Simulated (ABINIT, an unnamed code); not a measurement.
**CsH (Pm-3m): the gap against temperature**

Wanted: the electron-phonon correction to the gap of CsH (Pm-3m).

Calculated with ABINIT 10.8.3; DFT LDA, scalar-relativistic, plane waves, PseudoDojo norm-conserving pseudopotentials.

## Step 1: The structure

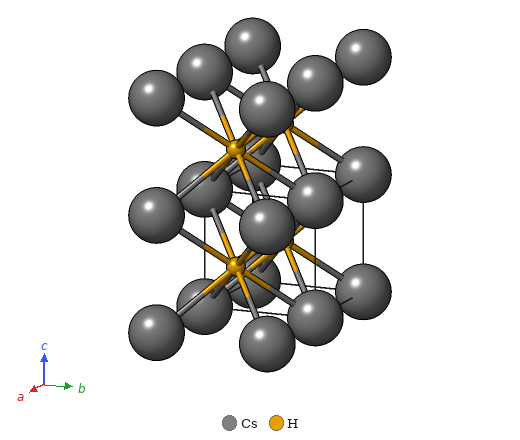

The starting structure, seen slightly off an axis (caesium grey, hydrogen orange). 2×1×2 cells are drawn. Some periodic images of atoms are drawn too.

## Step 2: Relaxation

The harmonic expansion needs vanishing forces, and a free crystal bears no stress, so cell and atoms are brought to rest. Stress is more sensitive to the basis than forces are: the last 3 Ha under the cutoff are smoothed with ecutsm, and the cutoff is raised above that of the later runs.

The starting cell comes from a relaxation made beforehand in the unnamed code (LDA, PseudoDojo NC).

File relax.abi:

```
# relaxation
ionmov 2
optcell 2
dilatmx 1.08
ntime 40
tolmxf 1.0d-05
tolvrs 1.0d-14
prtwf 0
prtden 0
chksymtnons 0

# basis, mesh and filling
ecut 39.0
ecutsm 3.0
ngkpt 6 6 6
nshiftk 1
shiftk 0.0 0.0 0.0
istwfk *1
occopt 1
nband 5
nstep 100
diemac 9.0
prtebands 0
prtgsr 0
useylm 1

# cell and atoms
acell 3*1.0 Angstrom
rprim 
    3.63723677 0.0 0.0
    0.0 3.63723677 0.0
    0.0 0.0 3.63723677
ntypat 2
znucl 55 1
natom 2
typat 1 2
xred 
    0.0 0.0 0.0
    0.5 0.5 0.5
pp_dirpath "./pseudo"
pseudos "Cs.upf, H.upf"
```

Launch:

```console
$ OMP_NUM_THREADS=1 mpirun -n 2 abinit relax.abi > relax.log
```

Numbers of over 12 decimals in the logs are rounded to 6 here.

relax.abo, the main output file:

```text
[banners, grids, parts of the stress and lines that vanish by symmetry left out]
- input  file    -> relax.abi
- output file    -> relax.abo
- root for input  files -> relaxi
[...]
Symmetries : space group Pm -3 m (#221); Bravais cP (primitive cubic)
[...]
mpw =        4788          nfft =       91125          nkpt =          20
[...]
== DATASET  1 ==================================================================
[...]
cutoff_energies: {ecut:  39.0, pawecutdg:  -1.0, }
[...]
ETOT  1  -24.005274897610    -2.401E+01 1.964E-02 2.597E+02
 ETOT  2  -24.029027510704    -2.375E-02 2.457E-05 2.466E+00
 ETOT  3  -24.029473152211    -4.456E-04 3.931E-06 4.174E-01
 ETOT  4  -24.029494702926    -2.155E-05 8.990E-07 3.538E-04
 ETOT  5  -24.029494768288    -6.536E-08 8.674E-09 4.432E-05
[...]
At SCF step   12       vres2   =  7.89E-15 < tolvrs=  1.00E-14 =>converged.
[...]
sigma(1 1)=  3.20496072E-07  sigma(3 2)=  0.00000000E+00
  sigma(2 2)=  3.20496072E-07  sigma(3 1)=  0.00000000E+00
  sigma(3 3)=  3.20496072E-07  sigma(2 1)=  0.00000000E+00
[...]
convergence: {deltae: -5.009E-13, res2:  7.893E-15, residm:  7.938E-17, diffor: null, }
etotal    :  -2.40294948E+01
[...]
ETOT  1  -24.029494775764    -2.403E+01 1.168E-11 5.086E-06
[...]
At SCF step    7       vres2   =  1.29E-15 < tolvrs=  1.00E-14 =>converged.
[...]
sigma(1 1)=  3.02038822E-07  sigma(3 2)=  0.00000000E+00
  sigma(2 2)=  3.02038822E-07  sigma(3 1)=  0.00000000E+00
  sigma(3 3)=  3.02038822E-07  sigma(2 1)=  0.00000000E+00
[...]
convergence: {deltae:  7.212E-13, res2:  1.292E-15, residm:  1.318E-18, diffor: null, }
etotal    :  -2.40294948E+01
[...]
ETOT  1  -24.029494731124    -2.403E+01 6.980E-09 1.360E-03
[...]
ETOT  8  -24.029494799078     2.274E-13 2.585E-17 1.188E-13
 ETOT  9  -24.029494799079    -9.877E-13 2.475E-18 5.045E-16
 At SCF step    9       vres2   =  5.04E-16 < tolvrs=  1.00E-14 =>converged.
[...]
sigma(1 1)= -2.42633629E-10  sigma(3 2)=  0.00000000E+00
  sigma(2 2)= -2.42633632E-10  sigma(3 1)=  0.00000000E+00
  sigma(3 3)= -2.42633635E-10  sigma(2 1)=  0.00000000E+00
[...]
convergence: {deltae: -9.877E-13, res2:  5.045E-16, residm:  2.475E-18, diffor: null, }
etotal    :  -2.40294948E+01
[...]
At Broyd/MD step   3, gradients are converged :
[...]
sigma(1 1)= -2.42633629E-10  sigma(3 2)=  0.00000000E+00
  sigma(2 2)= -2.42633632E-10  sigma(3 1)=  0.00000000E+00
  sigma(3 3)= -2.42633635E-10  sigma(2 1)=  0.00000000E+00
[...]
- sigma(1 1)= -7.13852783E-06  sigma(3 2)=  0.00000000E+00
- sigma(2 2)= -7.13852790E-06  sigma(3 1)=  0.00000000E+00
- sigma(3 3)= -7.13852801E-06  sigma(2 1)=  0.00000000E+00
[...]
fcart     -0.0000000000E+00 -0.0000000000E+00 -0.0000000000E+00
           strten     -2.4263362933E-10 -2.4263363150E-10 -2.4263363541E-10
================================================================================

[key lines of the parts left out:]
pressure_GPa:   7.1385E-06
Total energy (etotal) [Ha]= -2.40294947990792E+01
```

Wall time 42 s (2 MPI ranks of Arm Neoverse N1, shared host).

Little changed from the start: no atom moved by 0.005 Å and no cell edge by 0.1 %.

This step gave:

- volume per atom: 24.05 Å³
- pressure: 7.14e-6 GPa

## Step 3: Self-consistent run for the response

First-order wavefunctions inherit every error of the ground state, hence the very tight tolvrs.

File gs.abi:

```
# ground state
tolvrs 1.0d-16
prtden 1
prtwf 1
prtpot 1

# basis, mesh and filling
ecut 31.0
ngkpt 6 6 6
nshiftk 1
shiftk 0.0 0.0 0.0
istwfk *1
occopt 1
nband 5
nstep 100
diemac 9.0
prtebands 0
prtgsr 0
useylm 1

# cell and atoms
acell 3*1.0 Angstrom
rprim 
    3.636629804 0.0 0.0
    0.0 3.636629804 0.0
    0.0 0.0 3.636629804
ntypat 2
znucl 55 1
natom 2
typat 1 2
xred 
    0.0 0.0 0.0
    0.5 0.5 0.5
pp_dirpath "./pseudo"
pseudos "Cs.upf, H.upf"
```

Launch:

```console
$ OMP_NUM_THREADS=1 mpirun -n 2 abinit gs.abi > gs.log
```

gs.abo, the main output file:

```text
[banners, grids, parts of the stress and lines that vanish by symmetry left out]
- input  file    -> gs.abi
- output file    -> gs.abo
- root for input  files -> gsi
[...]
Symmetries : space group Pm -3 m (#221); Bravais cP (primitive cubic)
[...]
mpw =        2721          nfft =       46656          nkpt =          20
[...]
== DATASET  1 ==================================================================
[...]
cutoff_energies: {ecut:  31.0, pawecutdg:  -1.0, }
[...]
ETOT  1  -24.006456130810    -2.401E+01 6.851E-03 1.384E+02
 ETOT  2  -24.028844713163    -2.239E-02 2.868E-05 1.761E+00
 ETOT  3  -24.029421742221    -5.770E-04 6.398E-06 2.000E-01
 ETOT  4  -24.029441609894    -1.987E-05 9.017E-07 1.169E-04
 ETOT  5  -24.029441664629    -5.473E-08 1.882E-08 9.013E-06
[...]
ETOT 13  -24.029441666855    -2.309E-13 4.976E-18 1.428E-16
 ETOT 14  -24.029441666855     3.446E-13 6.906E-19 2.568E-18
 At SCF step   14       vres2   =  2.57E-18 < tolvrs=  1.00E-16 =>converged.
[...]
sigma(1 1)=  1.05644199E-06  sigma(3 2)=  0.00000000E+00
  sigma(2 2)=  1.05644199E-06  sigma(3 1)=  0.00000000E+00
  sigma(3 3)=  1.05644199E-06  sigma(2 1)=  0.00000000E+00
[...]
convergence: {deltae:  3.446E-13, res2:  2.568E-18, residm:  6.906E-19, diffor: null, }
etotal    :  -2.40294417E+01
[...]
sigma(1 1)=  1.05644199E-06  sigma(3 2)=  0.00000000E+00
  sigma(2 2)=  1.05644199E-06  sigma(3 1)=  0.00000000E+00
  sigma(3 3)=  1.05644199E-06  sigma(2 1)=  0.00000000E+00
[...]
- sigma(1 1)=  3.10815963E-02  sigma(3 2)=  0.00000000E+00
- sigma(2 2)=  3.10815963E-02  sigma(3 1)=  0.00000000E+00
- sigma(3 3)=  3.10815963E-02  sigma(2 1)=  0.00000000E+00
[...]
fcart     -0.0000000000E+00 -0.0000000000E+00 -0.0000000000E+00
           strten      1.0564419870E-06  1.0564419870E-06  1.0564419870E-06
================================================================================

[key lines of the parts left out:]
pressure_GPa:  -3.1082E-02
```

It took 11 s on 2 MPI ranks; 23 s of CPU time.

Numbers from this step:

```
pressure : -0.03108 GPa
```

The cell stands at -0.031 GPa, close enough for phonons.

## Step 4: The gap at rest

Empty bands on the ground state's density check that the gap assumed so far is there in this cell.

File gap.abi:

```
# empty bands on the ground state's density
iscf -2
getden_filepath "gso_DEN"
tolwfr 1.0d-12
nbdbuf 2
prtwf 0

# basis, mesh and filling
ecut 31.0
ngkpt 6 6 6
nshiftk 1
shiftk 0.0 0.0 0.0
istwfk *1
occopt 1
nband 9
nstep 100
diemac 9.0
prtebands 0
prtgsr 0
useylm 1

# cell and atoms
acell 3*1.0 Angstrom
rprim 
    3.636629804 0.0 0.0
    0.0 3.636629804 0.0
    0.0 0.0 3.636629804
ntypat 2
znucl 55 1
natom 2
typat 1 2
xred 
    0.0 0.0 0.0
    0.5 0.5 0.5
pp_dirpath "./pseudo"
pseudos "Cs.upf, H.upf"
```

Launch:

```console
$ OMP_NUM_THREADS=1 mpirun -n 2 abinit gap.abi > gap.log
```

gap.abo, the main output file:

```text
[banners, grids, parts of the stress and lines that vanish by symmetry left out]
- input  file    -> gap.abi
- output file    -> gap.abo
- root for input  files -> gapi
[...]
Symmetries : space group Pm -3 m (#221); Bravais cP (primitive cubic)
[...]
mpw =        2721          nfft =       46656          nkpt =          20
[...]
== DATASET  1 ==================================================================
[...]
cutoff_energies: {ecut:  31.0, pawecutdg:  -1.0, }
[...]
-outvars: echo values of variables after computation
            acell      1.8897261259E+00  1.8897261259E+00  1.8897261259E+00 Bohr
================================================================================
```

Elapsed: 12 s, on 2 MPI ranks; 24 s of CPU time.

Read from the output:

```yaml
gap_on_the_k_mesh: 2.420 eV
```

In this cell the gap on the mesh is 2.4 eV, direct, so fixed occupations hold.

## Step 5: Linear response at Γ

The derivative of the wavefunctions by k comes first, since the response to a field is built on it; then the field and the displacements that symmetry doesn't supply are solved at q = 0.

It reads the wavefunctions written in step 3.

File dfpt_gamma.abi:

```
ndtset 2

# common to the responses
getwfk_filepath "gso_WFK"
kptopt 2
nqpt 1
qpt 0.0 0.0 0.0
asr 0
chneut 0

# d/dk
rfelfd1 2
rfdir1 1 1 1
iscf1 -3
tolwfr1 1.0d-20

# displacements, field
rfphon2 1
rfatpol2 1 2
rfdir2 1 1 1
rfelfd2 3
getddk2 1
tolvrs2 1.0d-10
prtwf2 0
prtpot2 1

# basis, mesh and filling
ecut 31.0
ngkpt 6 6 6
nshiftk 1
shiftk 0.0 0.0 0.0
istwfk *1
occopt 1
nband 5
nstep 100
diemac 9.0
prtebands 0
prtgsr 0
useylm 1

# cell and atoms
acell 3*1.0 Angstrom
rprim 
    3.636629804 0.0 0.0
    0.0 3.636629804 0.0
    0.0 0.0 3.636629804
ntypat 2
znucl 55 1
natom 2
typat 1 2
xred 
    0.0 0.0 0.0
    0.5 0.5 0.5
pp_dirpath "./pseudo"
pseudos "Cs.upf, H.upf"
```

Launch:

```console
$ OMP_NUM_THREADS=1 mpirun -n 2 abinit dfpt_gamma.abi > dfpt_gamma.log
```

dfpt_gamma.abo, the main output file:

```text
[banners, grids, parts of the stress and lines that vanish by symmetry left out]
- input  file    -> dfpt_gamma.abi
- output file    -> dfpt_gamma.abo
- root for input  files -> dfpt_gammai
[...]
DATASET    1 : space group Pm -3 m (#221); Bravais cP (primitive cubic)
[...]
nfft =       46656          nkpt =         112
[...]
DATASET    2 : space group Pm -3 m (#221); Bravais cP (primitive cubic)
[...]
nfft =       46656          nkpt =         112
[...]
== DATASET  1 ==================================================================
[...]
cutoff_energies: {ecut:  31.0, pawecutdg:  -1.0, }
[...]
-  1.00000   1.00000  180309                  znucl, zion, pspdat
[...]
Perturbation : derivative vs k along direction   1
[...]
-ETOT  1  -9.500824     -9.501E+00 5.156E-02 0.000E+00
 ETOT  2  -9.506168     -5.343E-03 4.208E-04 0.000E+00
 ETOT  3  -9.506267     -9.937E-05 6.073E-06 0.000E+00
 ETOT  4  -9.506270     -3.129E-06 6.204E-07 0.000E+00
 ETOT  5  -9.506270     -1.252E-07 1.385E-08 0.000E+00
[...]
At SCF step   16   max residual=  9.99E-21 < tolwfr=  1.00E-20 =>converged.
[...]
Perturbation : derivative vs k along direction   2
[...]
-ETOT  1  -9.500897     -9.501E+00 5.156E-02 0.000E+00
[...]
At SCF step   16   max residual=  9.99E-21 < tolwfr=  1.00E-20 =>converged.
[...]
Perturbation : derivative vs k along direction   3
[...]
-ETOT  1  -9.500824     -9.501E+00 5.156E-02 0.000E+00
[...]
At SCF step   16   max residual=  9.99E-21 < tolwfr=  1.00E-20 =>converged.
[...]
1        1       1.3308134680    0.0000000000
     1        2       0.0000000000    0.0000000000
     1        3       0.0000000000    0.0000000000
     2        1       0.0000000000    0.0000000000
     2        2       1.3308134680    0.0000000000
     2        3       0.0000000000    0.0000000000
     3        1       0.0000000000    0.0000000000
     3        2       0.0000000000    0.0000000000
     3        3       1.3308134680    0.0000000000
[...]
== DATASET  2 ==================================================================
[...]
cutoff_energies: {ecut:  31.0, pawecutdg:  -1.0, }
[...]
Perturbation : displacement of atom   1   along direction   1
[...]
-ETOT  1  0.506233     -4.340E+02 2.213E+00 4.272E+01
[...]
At SCF step   10       vres2   =  6.37E-12 < tolvrs=  1.00E-10 =>converged.
[...]
Perturbation : displacement of atom   2   along direction   1
[...]
-ETOT  1  0.466414     -4.378E+01 1.224E-01 5.226E+02
[...]
At SCF step    9       vres2   =  5.54E-11 < tolvrs=  1.00E-10 =>converged.
[...]
Perturbation : homogeneous electric field along direction   1
[...]
-ETOT  1  -66.596025328508     -6.660E+01 2.140E+00 7.646E+03
[...]
ETOT 10  -70.209970256416     -3.303E-11 6.538E-12 2.921E-10
 ETOT 11  -70.209970256418     -2.203E-12 5.004E-13 2.731E-12
 At SCF step   11       vres2   =  2.73E-12 < tolvrs=  1.00E-10 =>converged.
[...]
Dielectric tensor, in cartesian coordinates,
[...]
1    4   1    4         4.2520031229        -0.0000000000
   1    4   2    4        -0.0000000000        -0.0000000000
   1    4   3    4        -0.0000000000        -0.0000000000
   2    4   1    4        -0.0000000000        -0.0000000000
   2    4   2    4         4.2520031229        -0.0000000000
   2    4   3    4        -0.0000000000        -0.0000000000
   3    4   1    4        -0.0000000000        -0.0000000000
   3    4   2    4        -0.0000000000        -0.0000000000
   3    4   3    4         4.2520031229        -0.0000000000
  Effective charges, in cartesian coordinates,
[...]
1    1   1    4         1.1715012697         0.0000000000
   2    1   1    4         0.0000000000         0.0000000000
   3    1   1    4         0.0000000000         0.0000000000
   1    2   1    4        -1.1761437388         0.0000000000
   2    2   1    4         0.0000000000         0.0000000000
[...]
Effective charges, in cartesian coordinates,
[...]
2    4   1    2         0.0000000000         0.0000000000
   3    4   1    2         0.0000000000         0.0000000000
   1    4   2    2         0.0000000000         0.0000000000
   2    4   2    2        -1.1761435251         0.0000000000
   3    4   2    2         0.0000000000         0.0000000000
   1    4   3    2         0.0000000000         0.0000000000
   2    4   3    2         0.0000000000         0.0000000000
   3    4   3    2        -1.1761435251         0.0000000000
  Phonon wavevector (reduced coordinates) :  0.00000  0.00000  0.00000
 Phonon energies in Hartree :
[...]
Phonon frequencies in cm-1    :
-  7.223039E-02  7.223101E-02  7.223284E-02  4.155181E+02  4.155181E+02
-  4.155181E+02
  Phonon at Gamma, with non-analyticity in the
[...]
Phonon energies in Hartree :
[...]
Phonon frequencies in cm-1    :
-  7.223040E-02  7.223101E-02  1.357420E-01  4.155181E+02  4.155181E+02
-  7.108941E+02
  Phonon at Gamma, with non-analyticity in the
[...]
Phonon energies in Hartree :
[...]
Phonon frequencies in cm-1    :
-  7.223039E-02  7.223284E-02  1.357411E-01  4.155181E+02  4.155181E+02
-  7.108941E+02
  Phonon at Gamma, with non-analyticity in the
[...]
Phonon energies in Hartree :
[...]
Phonon frequencies in cm-1    :
-  7.223101E-02  7.223284E-02  1.357407E-01  4.155181E+02  4.155181E+02
-  7.108941E+02
[...]
fcart2     0.0000000000E+00  0.0000000000E+00  0.0000000000E+00
           strten2     0.0000000000E+00  0.0000000000E+00  0.0000000000E+00
================================================================================
```

Elapsed: 3.6 min, on 2 MPI ranks.

Read from the output:

| Item | Value |
| --- | --- |
| miss of the charge sum rule | 0.004642 e |
| largest acoustic frequency at the zone centre before the sum rule | 0.07 cm⁻¹ |
| highest optical zone-centre mode (no LO-TO term) | 415.5 cm⁻¹ |
| lowest optical zone-centre mode | 415.5 cm⁻¹ |
| mean high-frequency dielectric constant | 4.252 |
| largest Born charge in size (third of the trace) | 1.176 e |

Born charge (rows field, columns displacement), before the sum rule (e), principal values of the symmetric part by kind of site:

```tsv
atom	atoms with these values	low	middle	high	mean
Cs1	1	1.17	1.17	1.17	1.17
H2	1	-1.18	-1.18	-1.18	-1.18
```

In full for H2:

```
-1.18  0.00  0.00
 0.00 -1.18  0.00
 0.00  0.00 -1.18
```

High-frequency dielectric tensor:

```
4.25 0.00 0.00
0.00 4.25 0.00
0.00 0.00 4.25
```

The acoustic modes at Γ come out as far as 0.1 cm⁻¹ from zero, where they should vanish, a small numerical error; the Born charges miss their sum rule by 0.0046 e, which is good.

## Step 6: Phonons on a q mesh

Linear response treats each wavevector of the 2×2×2 mesh in the unit cell; the first-order potentials are kept for the electron-phonon matrix elements.

File dfpt_q.abi:

```
ndtset 3

# wavevectors
qpt1 0.5 0.0 0.0
qpt2 0.5 0.5 0.0
qpt3 0.5 0.5 0.5

# displacements
getwfk_filepath "gso_WFK"
getwfq_filepath "gso_WFK"
kptopt 3
nqpt 1
rfphon 1
rfatpol 1 2
rfdir 1 1 1
tolvrs 1.0d-10
prtwf 0
prtpot 1

# basis, mesh and filling
ecut 31.0
ngkpt 6 6 6
nshiftk 1
shiftk 0.0 0.0 0.0
istwfk *1
occopt 1
nband 5
nstep 100
diemac 9.0
prtebands 0
prtgsr 0
useylm 1

# cell and atoms
acell 3*1.0 Angstrom
rprim 
    3.636629804 0.0 0.0
    0.0 3.636629804 0.0
    0.0 0.0 3.636629804
ntypat 2
znucl 55 1
natom 2
typat 1 2
xred 
    0.0 0.0 0.0
    0.5 0.5 0.5
pp_dirpath "./pseudo"
pseudos "Cs.upf, H.upf"
```

Launch:

```console
$ OMP_NUM_THREADS=1 mpirun -n 2 abinit dfpt_q.abi > dfpt_q.log
```

dfpt_q.abo, the main output file:

```text
[banners, grids, parts of the stress and lines that vanish by symmetry left out]
- input  file    -> dfpt_q.abi
- output file    -> dfpt_q.abo
- root for input  files -> dfpt_qi
[...]
DATASET    1 : space group Pm -3 m (#221); Bravais cP (primitive cubic)
[...]
nfft =       46656          nkpt =         216
[...]
DATASET    2 : space group Pm -3 m (#221); Bravais cP (primitive cubic)
[...]
nfft =       46656          nkpt =         216
[...]
DATASET    3 : space group Pm -3 m (#221); Bravais cP (primitive cubic)
[...]
nfft =       46656          nkpt =         216
[...]
== DATASET  1 ==================================================================
[...]
cutoff_energies: {ecut:  31.0, pawecutdg:  -1.0, }
[...]
Perturbation : displacement of atom   1   along direction   1
[...]
-ETOT  1   2.632664     -5.954E+02 2.172E+00 2.638E+03
 ETOT  2   2.226213     -4.065E-01 4.433E-03 1.655E+01
 ETOT  3   2.217551     -8.662E-03 3.295E-04 4.361E+01
 ETOT  4   2.213849     -3.702E-03 2.213E-05 1.910E-02
 ETOT  5   2.213829     -1.989E-05 2.164E-06 2.358E-02
[...]
At SCF step   11       vres2   =  1.67E-12 < tolvrs=  1.00E-10 =>converged.
[...]
Perturbation : displacement of atom   1   along direction   2
[...]
-ETOT  1  0.499073     -4.262E+02 2.234E+00 5.787E+01
[...]
At SCF step    9       vres2   =  8.61E-11 < tolvrs=  1.00E-10 =>converged.
[...]
Perturbation : displacement of atom   2   along direction   1
[...]
-ETOT  1   2.431131     -4.384E+01 2.809E-01 1.747E+04
[...]
At SCF step   11       vres2   =  7.13E-11 < tolvrs=  1.00E-10 =>converged.
[...]
Perturbation : displacement of atom   2   along direction   2
[...]
-ETOT  1  0.584957     -4.357E+01 3.081E-01 4.163E+02
[...]
At SCF step    9       vres2   =  1.97E-11 < tolvrs=  1.00E-10 =>converged.
[...]
Phonon wavevector (reduced coordinates) :  0.50000  0.00000  0.00000
 Phonon energies in Hartree :
[...]
Phonon frequencies in cm-1    :
-  3.194814E+01  3.194814E+01  9.653988E+01  4.979434E+02  4.979434E+02
-  7.228180E+02
[...]
== DATASET  2 ==================================================================
[...]
cutoff_energies: {ecut:  31.0, pawecutdg:  -1.0, }
[...]
Perturbation : displacement of atom   1   along direction   1
[...]
-ETOT  1   2.043754     -5.133E+02 2.145E+00 7.386E+02
[...]
Perturbation : displacement of atom   1   along direction   3
[...]
-ETOT  1  0.479174     -4.203E+02 2.232E+00 6.536E+01
[...]
Perturbation : displacement of atom   2   along direction   1
[...]
-ETOT  1  0.956605     -4.429E+01 1.230E-01 2.955E+03
[...]
Perturbation : displacement of atom   2   along direction   3
[...]
-ETOT  1  0.403517     -4.368E+01 1.282E-01 2.873E+02
[...]
Phonon wavevector (reduced coordinates) :  0.50000  0.50000  0.00000
 Phonon energies in Hartree :
[...]
Phonon frequencies in cm-1    :
-  2.813962E+01  8.638569E+01  8.638569E+01  4.038484E+02  4.927028E+02
-  4.927028E+02
[...]
== DATASET  3 ==================================================================
[...]
cutoff_energies: {ecut:  31.0, pawecutdg:  -1.0, }
[...]
Perturbation : displacement of atom   1   along direction   1
[...]
-ETOT  1   1.680297     -4.822E+02 2.265E+00 1.121E+02
[...]
At SCF step    9       vres2   =  2.95E-11 < tolvrs=  1.00E-10 =>converged.
[...]
Perturbation : displacement of atom   2   along direction   1
[...]
-ETOT  1  0.972539     -4.389E+01 2.800E-01 1.683E+03
[...]
ETOT 10  0.591033     -4.604E-12 9.077E-13 3.247E-10
 ETOT 11  0.591033      2.387E-12 7.912E-14 5.360E-12
 At SCF step   11       vres2   =  5.36E-12 < tolvrs=  1.00E-10 =>converged.
[...]
Phonon wavevector (reduced coordinates) :  0.50000  0.50000  0.50000
 Phonon energies in Hartree :
[...]
Phonon frequencies in cm-1    :
-  7.991949E+01  7.991949E+01  7.991949E+01  5.727895E+02  5.727895E+02
-  5.727895E+02
[...]
strten2     0.0000000000E+00  0.0000000000E+00  0.0000000000E+00
           strten3     0.0000000000E+00  0.0000000000E+00  0.0000000000E+00
================================================================================
```

Wall time 6.8 min (2 MPI ranks).

Numbers from this step:

* lowest mode on the q mesh (acoustic ones at the zone centre apart): 28.14 cm⁻¹

Frequencies (cm⁻¹) before the sum rule at the irreducible wavevectors but Γ, which is solved apart; negative means imaginary. Frequencies by wavevector:

```tsv
q (fractions)	star	mode 1	mode 2	mode 3	mode 4	mode 5	mode 6
0.5 0 0	3	31.95	31.95	96.54	497.9	497.9	722.8
0.5 0.5 0	3	28.14	86.39	86.39	403.9	492.7	492.7
0.5 0.5 0.5	1	79.92	79.92	79.92	572.8	572.8	572.8
```

(Part 1 of 5 ends here.)

[Host names and launcher messages were left out of these logs when they were recorded.]

[Logs are printed without paths, hosts, clocks, repeated set-up lines and the standing remarks that a program may print on its own settings, such as how far it seeks lower states.]

[Hosts, paths, dates, database ids (printed as entryN), source tags and the programs' standing remarks are cut or masked in the printed files.]
